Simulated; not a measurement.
# AlN (F-43m):Ga_Al, thermodynamic levels from a 54-atom cell

Charge states of Ga_Al in AlN (F-43m), set against the band edges. Model: a cell of 54 host atoms with 1 Al taken out and 1 Ga put in.

Calculated with an electronic-structure code; place-levels on r2SCAN runs: charge-transition levels and formation energies with image-charge correction and potential alignment at the atomic sites; PAW set soft_1.

## 1. Starting point

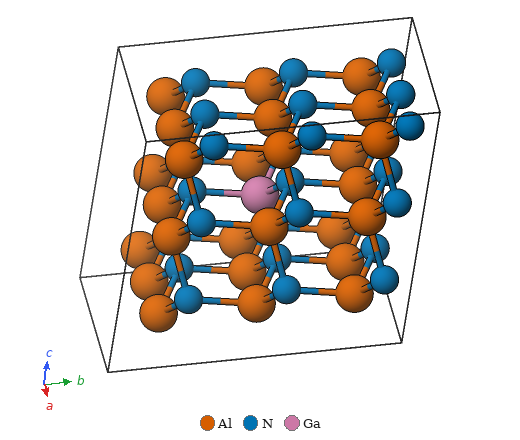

The starting structure, seen slightly off an axis (aluminium orange, nitrogen blue, gallium pink).

The cell holds 54 atoms: 26 Al, 27 N and 1 Ga. Cell: a = 9.269 Å, b = 9.269 Å, c = 9.269 Å, α = 60.0°, β = 60.0°, γ = 60.0°. It derives from AlN (space group F-43m). Nearest the centre at fractional (0.333, 0.667, 0.667): Ga35 at 0.00 Å, N34 at 1.89 Å, N30 at 1.89 Å, N18 at 1.89 Å, N36 at 1.89 Å, Al23 at 3.09 Å, Al31 at 3.09 Å, Al5 at 3.09 Å.

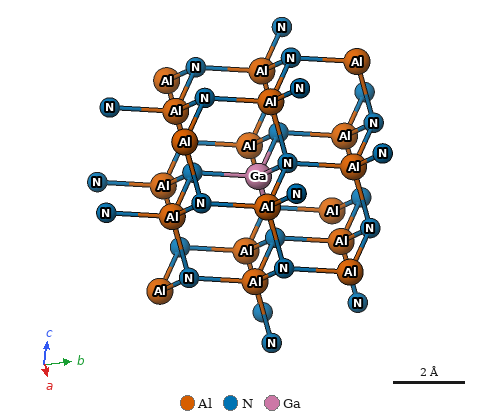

The atoms within 5 Å of the centre.

As a file:

```xyz
54
Lattice="0.0000 6.5542 6.5542 6.5542 0.0000 6.5542 6.5542 6.5542 0.0000" Properties=species:S:1:pos:R:3 pbc="T T T"
Al    0.0000    0.0000    0.0000
N     1.0924    1.0924    1.0924
Al    2.1847    2.1847    0.0000
N     3.2771    3.2771    1.0924
Al    4.3695    4.3695    0.0000
N     5.4618    5.4618    1.0924
Al    2.1847    0.0000    2.1847
N     3.2771    1.0924    3.2771
Al    4.3695    2.1847    2.1847
N     5.4618    3.2771    3.2771
Al    6.5542    4.3695    2.1847
N     7.6466    5.4618    3.2771
Al    4.3695    0.0000    4.3695
N     5.4618    1.0924    5.4618
Al    6.5542    2.1847    4.3695
N     7.6466    3.2771    5.4618
Al    8.7389    4.3695    4.3695
N     9.8313    5.4618    5.4618
Al    0.0000    2.1847    2.1847
N     1.0924    3.2771    3.2771
Al    2.1847    4.3695    2.1847
N     3.2771    5.4618    3.2771
Al    4.3695    6.5542    2.1847
N     5.4618    7.6466    3.2771
Al    2.1847    2.1847    4.3695
N     3.2771    3.2771    5.4618
Al    4.3695    4.3695    4.3695
N     5.4618    5.4618    5.4618
Al    6.5542    6.5542    4.3695
N     7.6466    7.6466    5.4618
Al    4.3695    2.1847    6.5542
N     5.4618    3.2771    7.6466
Al    6.5542    4.3695    6.5542
N     7.6466    5.4618    7.6466
Ga    8.7389    6.5542    6.5542
N     9.8313    7.6466    7.6466
Al    0.0000    4.3695    4.3695
N     1.0924    5.4618    5.4618
Al    2.1847    6.5542    4.3695
N     3.2771    7.6466    5.4618
Al    4.3695    8.7389    4.3695
N     5.4618    9.8313    5.4618
Al    2.1847    4.3695    6.5542
N     3.2771    5.4618    7.6466
Al    4.3695    6.5542    6.5542
N     5.4618    7.6466    7.6466
Al    6.5542    8.7389    6.5542
N     7.6466    9.8313    7.6466
Al    4.3695    4.3695    8.7389
N     5.4618    5.4618    9.8313
Al    6.5542    6.5542    8.7389
N     7.6466    7.6466    9.8313
Al    8.7389    8.7389    8.7389
N     9.8313    9.8313    9.8313
```

Known beforehand: the electronic dielectric constant, 4.64, and the static one, 8.51, computed on the host (DFPT, PBEsol, on the r2SCAN cell), and a cell off the functional's own equilibrium shifts the ionic part.

The cell's shortest repeat is 9.3 Å.

## 2. The runs of each charge state

Levels follow from differences of total energies between charge states, each relaxed by itself.

Random displacements of about 0.05 Å break the site symmetry at the start, so that the relaxation can reach a distorted minimum if there is one. Forces are taken at one point at (¼, ¼, ¼). The cell holds 1 electron more than the neutral one, with a uniform background that keeps it neutral on the whole. The electron count is odd, so at least one spin is unpaired; this run locks the moment at 1 μB.

The sampling was tested on the host first: at the k-points planned (1x1x1 shifted 0.25 0.25 0.25) its energy lies 0.045 eV an atom from the dense-mesh value, so the final energies take a denser sampling.

One state's input; the others differ in charge, spin, start and seed, and in occupations where the table says so.

qm1_M1.relax/input.yaml reads:

```yaml
crystal:
  lattice:
    - [0.0, 6.55418986, 6.55418986]
    - [6.55418986, 0.0, 6.55418986]
    - [6.55418986, 6.55418986, 0.0]
  atoms:
    - { symbol: Al, position: [0.0, 0.0, 0.0] }
    - { symbol: "N", position: [0.08333333, 0.08333333, 0.08333333] }
    - { symbol: Al, position: [0.0, 0.0, 0.33333333] }
    - { symbol: "N", position: [0.08333333, 0.08333333, 0.41666667] }
    - { symbol: Al, position: [0.0, 0.0, 0.66666667] }
    - { symbol: "N", position: [0.08333333, 0.08333333, 0.75] }
    - { symbol: Al, position: [0.0, 0.33333333, 0.0] }
    - { symbol: "N", position: [0.08333333, 0.41666667, 0.08333333] }
    - { symbol: Al, position: [0.0, 0.33333333, 0.33333333] }
    - { symbol: "N", position: [0.08333333, 0.41666667, 0.41666667] }
    - { symbol: Al, position: [0.0, 0.33333333, 0.66666667] }
    - { symbol: "N", position: [0.08333333, 0.41666667, 0.75] }
    - { symbol: Al, position: [0.0, 0.66666667, 0.0] }
    - { symbol: "N", position: [0.08333333, 0.75, 0.08333333] }
    - { symbol: Al, position: [0.0, 0.66666667, 0.33333333] }
    - { symbol: "N", position: [0.08333333, 0.75, 0.41666667] }
    - { symbol: Al, position: [0.0, 0.66666667, 0.66666667] }
    - { symbol: "N", position: [0.08333333, 0.75, 0.75] }
    - { symbol: Al, position: [0.33333333, 0.0, 0.0] }
    - { symbol: "N", position: [0.41666667, 0.08333333, 0.08333333] }
    - { symbol: Al, position: [0.33333333, 0.0, 0.33333333] }
    - { symbol: "N", position: [0.41666667, 0.08333333, 0.41666667] }
    - { symbol: Al, position: [0.33333333, 0.0, 0.66666667] }
    - { symbol: "N", position: [0.41666667, 0.08333333, 0.75] }
    - { symbol: Al, position: [0.33333333, 0.33333333, 0.0] }
    - { symbol: "N", position: [0.41666667, 0.41666667, 0.08333333] }
    - { symbol: Al, position: [0.33333333, 0.33333333, 0.33333333] }
    - { symbol: "N", position: [0.41666667, 0.41666667, 0.41666667] }
    - { symbol: Al, position: [0.33333333, 0.33333333, 0.66666667] }
    - { symbol: "N", position: [0.41666667, 0.41666667, 0.75] }
    - { symbol: Al, position: [0.33333333, 0.66666667, 0.0] }
    - { symbol: "N", position: [0.41666667, 0.75, 0.08333333] }
    - { symbol: Al, position: [0.33333333, 0.66666667, 0.33333333] }
    - { symbol: "N", position: [0.41666667, 0.75, 0.41666667] }
    - { symbol: Ga, position: [0.33333333, 0.66666667, 0.66666667] }
    - { symbol: "N", position: [0.41666667, 0.75, 0.75] }
    - { symbol: Al, position: [0.66666667, 0.0, 0.0] }
    - { symbol: "N", position: [0.75, 0.08333333, 0.08333333] }
    - { symbol: Al, position: [0.66666667, 0.0, 0.33333333] }
    - { symbol: "N", position: [0.75, 0.08333333, 0.41666667] }
    - { symbol: Al, position: [0.66666667, 0.0, 0.66666667] }
    - { symbol: "N", position: [0.75, 0.08333333, 0.75] }
    - { symbol: Al, position: [0.66666667, 0.33333333, 0.0] }
    - { symbol: "N", position: [0.75, 0.41666667, 0.08333333] }
    - { symbol: Al, position: [0.66666667, 0.33333333, 0.33333333] }
    - { symbol: "N", position: [0.75, 0.41666667, 0.41666667] }
    - { symbol: Al, position: [0.66666667, 0.33333333, 0.66666667] }
    - { symbol: "N", position: [0.75, 0.41666667, 0.75] }
    - { symbol: Al, position: [0.66666667, 0.66666667, 0.0] }
    - { symbol: "N", position: [0.75, 0.75, 0.08333333] }
    - { symbol: Al, position: [0.66666667, 0.66666667, 0.33333333] }
    - { symbol: "N", position: [0.75, 0.75, 0.41666667] }
    - { symbol: Al, position: [0.66666667, 0.66666667, 0.66666667] }
    - { symbol: "N", position: [0.75, 0.75, 0.75] }
  host:
    repeats: [3, 3, 3]
    atoms:
      - { symbol: Al, position: [0.0, 0.0, 0.0] }
      - { symbol: "N", position: [0.25, 0.25, 0.25] }
total_charge: -1
basis:
  ecutwfc: 500
  xc_grid: 2
hamiltonian:
  xc: r2scan
  pseudopotentials: { kind: paw, paw: { folder: soft_1 } }
kpoints:
  mp_grid: { grid: [1, 1, 1], shift: [0.25, 0.25, 0.25] }
magnetization:
  spin_polarized: true
  initial_magnetization: 1
  spin_locking: { lock_magnetization: hard }
scf:
  occupations: { method: fixed }
  max_iter: 60
output:
  forces: true
  charged_corrections:
    epsilon: 4.64
    static_epsilon: 8.51
    defect_position: [0.333333, 0.666667, 0.666667]
relax:
  f_tol: 0.02
  max_steps: 80
  random_displacement: { amplitude: 0.05, seed: 1939 }
checkpoint:
  write: "../qm1_M1.relax.run"
  compress: false
  write_wavefunctions: true
  write_every: 100000
```

Run with:

```bash
> dft run input.yaml --threads 4 --pin off --max-ram 7536MiB --backend cpu --events-out ev --progress --plain --runs-dir out
```

The relaxed structure is kept and the sampling changed to a 2×2×2 shifted mesh.

The run of this state that the levels use, under r2SCAN:

qm1_M1.point/input.yaml reads:

```yaml
crystal:
  checkpoint: "../qm1_M1.relax.run"
  host: checkpoint
total_charge: -1
basis:
  ecutwfc: 500
  xc_grid: 2
hamiltonian:
  xc: r2scan
  pseudopotentials: { kind: paw, paw: { folder: soft_1 } }
kpoints:
  mp_grid: { grid: [2, 2, 2], shift: [0.5, 0.5, 0.5] }
magnetization:
  spin_polarized: true
  initial_magnetization: 1
  spin_locking: { lock_magnetization: hard }
scf:
  occupations: { method: fermi_dirac, width: 0.01 }
  max_iter: 60
output:
  forces: true
  eigenvalues: true
  charged_corrections:
    epsilon: 4.64
    static_epsilon: 8.51
    defect_position: [0.333333, 0.666667, 0.666667]
  eigenstates: { localisation: true }
  populations: true
  efg: {}
  band_densities: [{ bands: [v1, v1] }, { bands: [c1, c1] }]
  write_density: true
  write_potential: true
  volumetric_format: npy
  elf: true
checkpoint:
  read: "../qm1_M1.relax.run"
  write: "../qm1_M1.point.run"
  compress: false
  write_wavefunctions: false
  write_every: 100000
```

Relaxations under r2SCAN at one point at (¼, ¼, ¼); times on 4 threads of Arm Neoverse V2, shared host:

```csv
charge,moment (μB),occupations,outcome,steps,largest displacement against the far atoms (Å),time
−1,1,fixed,converged,7,0.10,1.9 min
0,0,fixed,converged,5,0.06,37 s
+1,1,fixed,converged,14,0.06,4.3 min
```

Single points under r2SCAN at a 2×2×2 shifted mesh; times on 4 threads of Arm Neoverse V2, shared host:

```csv
charge,moment (μB),occupations,outcome,time
−1,1,fermi-dirac,converged,1.7 min
0,0,fermi-dirac,converged,37 s
+1,1,fermi-dirac,converged,1.8 min
```

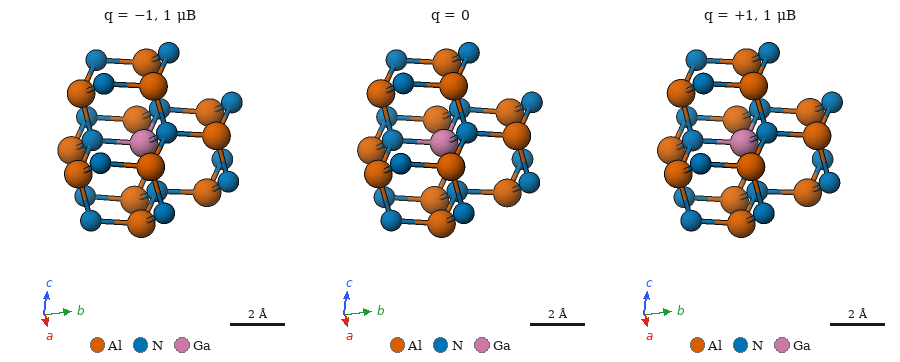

The structures near the centre after relaxation with r2SCAN, by charge.

Distances (Å) from Ga35 to the nearest atoms after relaxation with r2SCAN:

```csv
charge,moment (μB),1.,2.,3.,4.,5.,6.
−1,1,N 1.94,N 1.94,N 1.95,N 1.95,Al 3.09,Al 3.09
0,0,N 1.94,N 1.94,N 1.94,N 1.94,Al 3.09,Al 3.09
+1,1,N 1.93,N 1.93,N 1.94,N 1.96,Al 3.09,Al 3.09
```

## 3. Placing the levels, r2SCAN

A charged cell interacts with its images and the background, and its potential has another zero than the host's. place-levels removes the first by a point-charge model, screened by the static dielectric constant since the ions have relaxed around the charge, and the second by comparing potentials at atoms far from the defect.

The host is a run of the defect-free crystal in the same cutoffs, grids and k-points, so that basis and sampling errors cancel in part in the differences. The host is run in a cell of 2 atoms on a matching mesh. Its band edges are searched through the zone by a band path, so the gap is smaller than, or equal to, that on the mesh. Chemical potentials are energies per atom of Al (fcc) and Ga (alpha-Ga (Cmce)), run with the same functional and cutoff.

levels.point.yaml reads:

```yaml
host:
  run: host.point.run
states: [qm1_M1.point.run, q0.point.run, qp1_M1.point.run]
geometry_from:
  qm1_M1.point.run: qm1_M1.relax.run
  q0.point.run: q0.relax.run
  qp1_M1.point.run: qp1_M1.relax.run
  host.point.run: host.relax.run
chemical_potentials:
  Al:
    energy: -540.418346
    dataset: <sha256 of the dataset>
  Ga:
    energy: -3790.270342
    dataset: <sha256 of the dataset>
epsilon: 4.64
static_epsilon: 8.51
vertical:
  - { from: qm1_M1.point.run, to: qm1_M1.point_neutral.run }
  - { from: qp1_M1.point.run, to: qp1_M1.point_neutral.run }
```

Run with:

```bash
> dft place-levels levels.point.yaml -- --threads 4 --pin off --max-ram 7536MiB
```

Numbers of over 12 decimals in the logs are rounded to 6 here.

The program printed:

```text
[... repeated set-up lines and file paths are left out, and long positions are rounded to six places ...]
(+1/0) 0.002 eV beneath the valence edge (-0.200 eV without the band-filling correction), in the valence band
(0/-1) 4.635 eV above the valence edge (+4.913 eV without the band-filling correction), in the conduction band
formation energy of charge +1: +1.931 eV with the Fermi level at the valence edge
formation energy of charge 0: +1.929 eV with the Fermi level at the valence edge
formation energy of charge -1: +6.564 eV with the Fermi level at the valence edge
vertical -1 to 0: no energy, since no alignment is typed
  the change from vertical[0].from (qm1_M1.point.run) to vertical[0].to (qm1_M1.point_neutral.run): by its potential at epsilon 4.64 it stands at 0.586 0.250 0.251, with an rms radius of about 2.8 Å (1.6 1.6 1.6 Å across the planes of the cell's vectors); [...]
vertical +1 to 0: no energy, since no alignment is typed
  the change from vertical[1].from (qp1_M1.point.run) to vertical[1].to (qp1_M1.point_neutral.run): by its potential at epsilon 4.64 it stands at 0.406 0.739 0.737, with an rms radius of about 4.2 Å (2.3 2.3 2.7 Å across the planes of the cell's vectors); [...]
  edges by r2scan, gap 3.918 eV; the host is sampled to repeats of 18.54 Å
  the defect's cells are sampled to repeats of 18.54 Å, like sampling
  charge +1: -28322.2582 eV with its correction of +0.291 eV, at epsilon 8.51, aligned at sites: -0.0052 eV, mean over 19 atomic sites at or beyond 4.63 Å from the host's site at [0.3332, 0.6666, 0.6666] by the defect at [0.3333, 0.6667, 0.6667], with [...]
  states[2] (qp1_M1.point.run): levels filled in part (TS 0.003 eV): its energy is of no whole electron's
  charge 0: +0.000 eV for its dipole among its images, +0.000 omitted
  charge -1: -28304.1430 eV with its correction of +0.102 eV, at epsilon 8.51, aligned at sites: +0.1940 eV, mean over 19 atomic sites at or beyond 4.63 Å from the host's site at [0.3332, 0.6666, 0.6666] by the defect at [0.3333, 0.6667, 0.6667], with [...]
  of states[2] (qp1_M1.point.run): it parts from the run at its places by a charge that spreads by about 2.7 Å along one vector (1.3 Å or more is wide), by its potential at epsilon 4.64, taken for that of held ions (one typed too small widens it), where the [...]
  of states[0] (qm1_M1.point.run): it parts from the run at its places by a charge that spreads by about 1.6 Å along one vector (1.3 Å or more is wide), by its potential at epsilon 4.64, taken for that of held ions (one typed too small widens it), where the [...]
  of vertical[0].from (qm1_M1.point.run): its displacements don't fall off away from the defect: farther atoms stand 0.033 Å off the host's places. [...]
  of vertical[0].to (qm1_M1.point_neutral.run): its displacements don't fall off away from the defect: farther atoms stand 0.033 Å off the host's places. [...]
  vertical[1].from (qp1_M1.point.run): levels filled in part (TS 0.003 eV): its energy is of no whole electron's
  of vertical[1].from (qp1_M1.point.run): stability_check_not_made; [...]
```

Elapsed: 0.27 s, on 4 threads of Arm Neoverse V2, shared host.

Levels between the charges placed, in eV above the valence top:

```csv
,gap (eV),(+1/0),(0/−1)
r2SCAN,3.92,0.00,4.63
```

Corrections by state:

```csv
charge,moment (μB),image terms and alignment (eV),band filling (eV),ε used,"over the lowest of its charge, as the program ranks them, band filling apart (eV)"
+1,1.0,0.291,-0.198,8.51,0.000
0,0.0,0.000,-,-,0.000
−1,1.0,0.102,-0.279,8.51,0.000
```

The charged structures listed were also run neutral, and place-levels reads from each pair, by the potential or the spins, how wide the charge is by which they differ; that can be the carrier of either run.

```csv
charge,rms radius (Å),spread where it is widest against the cell (Å),wide from (Å),reading
+1,4.2,2.69,1.31,wide
−1,2.8,1.62,1.31,wide
```

The neutral runs of these pairs need not share the spin of the lowest neutral state, and very wide values only mean spread over the cell.

From the program's caveats on the states, each cut to its opening words:

- charge +1 (1 μB): it parts from the run at its places by a charge that spreads by about 2.7 Å along one vector (1.3 Å or more is wide), by its potential at epsilon 4.64, taken [...]
- charge +1 (1 μB): a band-filling correction moves a carrier to the host's band edge, which changes its energy by -0.198 eV
- charge +1 (1 μB), −1 (1 μB): flagged: stability check not made
- charge −1 (1 μB): it parts from the run at its places by a charge that spreads by about 1.6 Å along one vector (1.3 Å or more is wide), by its potential at epsilon 4.64, taken [...]
- charge −1 (1 μB): a band-filling correction moves a carrier to the host's band edge, which changes its energy by -0.279 eV
- charge −1 (1 μB): the host's ions (past the first shell or, of a walk that freed a part, those that it held) aren't shown at rest: they stand up to 0.101 Å off their sites, 0.55 [...]
- charge −1 (1 μB): its displacements don't fall off away from the defect: farther atoms stand 0.033 Å off the host's places

Formation energies (eV), elemental references (Δμ(Al) = 0.00 eV, Δμ(Ga) = 0.00 eV):

```csv
charge,Fermi level at the valence top,at the conduction bottom
+1,1.93,5.85
0,1.93,1.93
−1,6.56,2.65
```

The charge transition levels (eV, zero at the valence-band top of the host):

```csv
,conduction bottom,valence top
Ga_Al,3.92,0.00
```

```csv
,level,energy (eV)
Ga_Al,(+1/0),0.00
```

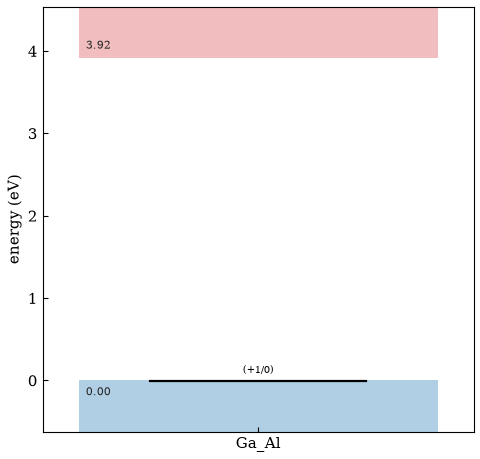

Charge transition levels. Shaded: valence and conduction bands.

## 4. Effect of the sampling

The relaxations' own energies give the levels at their sampling, for comparison.

levels.relax_mesh.yaml reads:

```yaml
host:
  run: host.relax.run
states: [qm1_M1.relax.run, q0.relax.run, qp1_M1.relax.run]
chemical_potentials:
  Al:
    energy: -540.418346
    dataset: <sha256 of the dataset>
  Ga:
    energy: -3790.270342
    dataset: <sha256 of the dataset>
```

Run with:

```bash
> dft place-levels levels.relax_mesh.yaml -- --threads 4 --pin off --max-ram 7536MiB
```

The program printed:

```text
[...]
formation energy of charge +1: +1.999 eV with the Fermi level at the valence edge
formation energy of charge 0: +1.972 eV with the Fermi level at the valence edge
formation energy of charge -1: +6.479 eV with the Fermi level at the valence edge
  edges by r2scan, gap 3.870 eV; the host is sampled to repeats of 9.27 Å
[... the lines on each state left out ...]
```

The job ended after 0.09 s (4 threads).

Levels between neighbouring charges, in eV above the valence top:

```csv
,gap (eV),(+1/0),(0/−1)
"one point at (¼, ¼, ¼)",3.87,-0.03,4.51
a 2×2×2 shifted mesh,3.92,0.00,4.63
```

Going from one point at (¼, ¼, ¼) to a 2×2×2 shifted mesh moves formation energies against the elements by up to 0.09 eV; band-filling terms, which differ between samplings, are in these energies.

## 5. What came out

| Property | Result |
| --- | --- |
| gap of the host | 3.92 eV (r2SCAN) |
| level (plus 1/0) | 0.00 eV below the valence top (-0.20 eV above the valence top without the band-filling term) |
| level (0/minus 1) | 4.63 eV above the valence top, past the conduction bottom (4.91 eV above the valence top without the band-filling term) |
| lowest of the charges placed, just above the valence top (0.02 eV) | 0 |
| lowest of the charges placed, just below the conduction bottom (0.02 eV) | 0 |
| lowest formation energy at mid-gap of the charges run, elemental references | 1.93 eV |

Of the charges placed (−1, 0 and +1), 0 is the lowest from 0.02 eV above the valence top to 0.02 eV below the conduction bottom, a gap of 3.92 eV. States placed: +1 at 1 μB; 0 at 0 μB; −1 at 1 μB. Other spin states or structures, where not listed, weren't placed. The program finds carriers beyond a band edge of the host and adds a band-filling term at charge −1 (-0.28 eV) and +1 (-0.20 eV); steps to such a charge show no bound level, and a defect level inside a band would be read the same way. Ga is taken at its element; compounds, which aren't counted here, bound the chemical potentials and would shift these formation energies. Going from one point at (¼, ¼, ¼) to a 2×2×2 shifted mesh moves formation energies against the elements by up to 0.09 eV; band-filling terms, which differ between samplings, are in these energies. Keep in mind: r2SCAN makes the gap too small and tends to spread out bound carriers; where a gas molecule sets a chemical potential or the host's formation energy, its binding is uncorrected; force components of up to 0.40 eV/Å remain in a run at the final settings.

[Logs are printed without paths, hosts, clocks, repeated set-up lines and the standing remarks that a program may print on its own settings, such as how far it seeks lower states.]

[Hosts, paths, dates, database ids (printed as entryN), source tags and the programs' standing remarks are cut or masked in the printed files.]

[Where a table of states has a column of steps, it counts the stored structures, which are thinned; the runs took as many ionic steps or more.]

[A defect's name tells the site on which it was built; relaxed atoms can leave that site.]

[For some hosts the program warned that the k-mesh of the response run may be too coarse for force constants and the static dielectric constant; such warnings are not shown here.]
